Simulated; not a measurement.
# Counting the atoms in a cell of Mo

Mo, cubic, space group Im3̄m (No. 229); a = 3.151 Å. Cell and atoms were relaxed with r²SCAN.

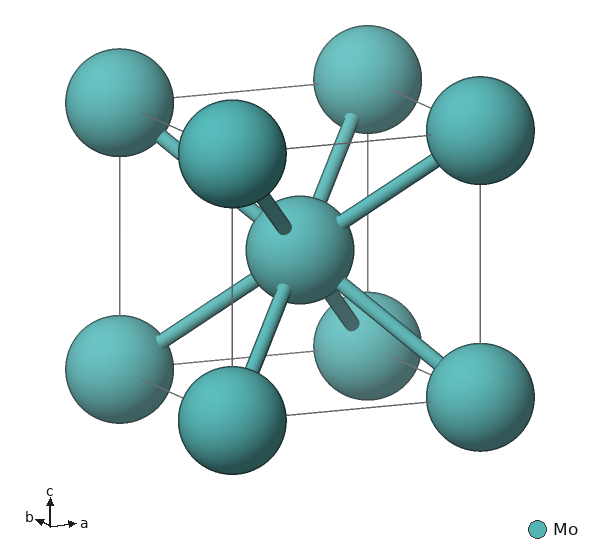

The picture shows more atoms than one cell owns: a corner is shared by eight cells, an edge by four and a face by two. That gives:

| element | place | drawn | share of each | atoms |
| --- | --- | --- | --- | --- |
| Mo | at a corner | 8 | 1/8 | 1 |
| Mo | inside | 1 | 1 | 1 |

So the cell holds 2 Mo.

Its volume is 31.30 Å³ and the atoms in it weigh 191.90 u, so the density is 191.90 × 1.6605 / 31.30 = 10.18 g/cm³.

Cost of the run (cell relaxation, r2SCAN, Mo, 1 atom, k-mesh 24×24×24, cutoff 500 eV): 10 s of wall time on 8 threads of Intel Xeon at 2.70GHz, shared host.
